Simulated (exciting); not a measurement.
Input file:

```
<input>
  <title>HfB</title>
  <structure speciespath="./" tshift="false">
    <crystal scale="1">
      <basevect>6.173420288499 0.000000000000 0.000000000000</basevect>
      <basevect>3.086710144250 5.346338798060 0.000000000000</basevect>
      <basevect>3.086710144250 1.782112932624 5.040576558179</basevect>
    </crystal>
    <species speciesfile="Hf.xml" rmt="2.3">
      <atom coord="0.500000000000 0.500000000000 0.500000000000"/>
    </species>
    <species speciesfile="B.xml" rmt="1.45">
      <atom coord="0.000000000000 0.000000000000 0.000000000000"/>
    </species>
  </structure>
  <groundstate do="fromscratch" ngridk="10 10 10" rgkmax="7" gmaxvr="14" lmaxapw="10" lmaxmat="10" lmaxvr="8" xctype="LDA_PW" stype="Gaussian" swidth="0.00367493" nempty="14" ValenceRelativity="iora*" epsengy="1e-05" epspot="1e-05" maxscl="60" tforce="true" outputlevel="normal"/>
  <properties>
    <chargedensityplot>
      <plot3d>
        <box grid="17 17 17">
          <origin coord="0 0 0"/>
          <point coord="1 0 0"/>
          <point coord="0 1 0"/>
          <point coord="0 0 1"/>
        </box>
      </plot3d>
    </chargedensityplot>
    <elfplot>
      <plot3d>
        <box grid="17 17 17">
          <origin coord="0 0 0"/>
          <point coord="1 0 0"/>
          <point coord="0 1 0"/>
          <point coord="0 0 1"/>
        </box>
      </plot3d>
    </elfplot>
    <exccplot>
      <plot3d>
        <box grid="17 17 17">
          <origin coord="0 0 0"/>
          <point coord="1 0 0"/>
          <point coord="0 1 0"/>
          <point coord="0 0 1"/>
        </box>
      </plot3d>
    </exccplot>
  </properties>
</input>
```

Command:

```sh
OMP_NUM_THREADS=1 exciting_smp
```

Below, planes, directions and counts refer to the conventional cell (a = 4.62 Å, b = 4.62 Å, c = 4.62 Å, α = 90.00°, β = 90.00°, γ = 90.00°).

Space group Fm-3m.

Method: Kohn-Sham DFT of a periodic cell, LDA, all-electron LAPW+lo, shipped species files in exciting.

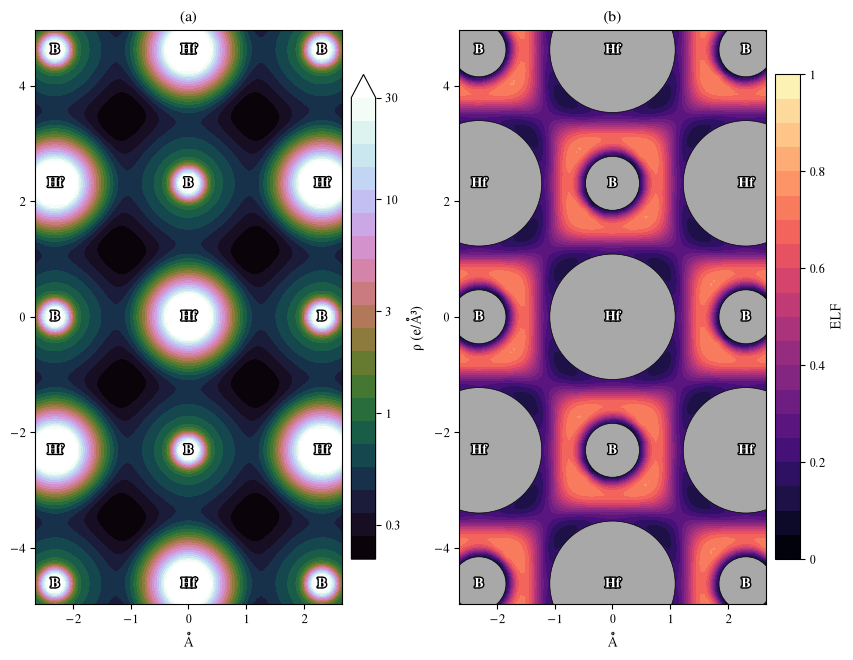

HfB. (a) total electron density; (b) ELF on the (010) plane of the conventional cell. Grey discs cover the atomic cores in the ELF map.

The calculation treats all electrons.

### What do the fields say about this system?

The plane passes through Hf and B nuclei. Hf–B (2.31 Å): the density is about 0.5 e/Å³ at the midpoint; the ELF peaks at about 0.70 in the valence shell of B, 0.8 Å from its nucleus, and is about 0.25 at the midpoint. Between the atoms the lowest density in this plane is 0.21 e/Å³.

Timing: the LDA single point behind this (2 atoms in its input) took 1.9 min (wall time) on one thread of Arm Neoverse V2. The host was shared, so the time is rough.
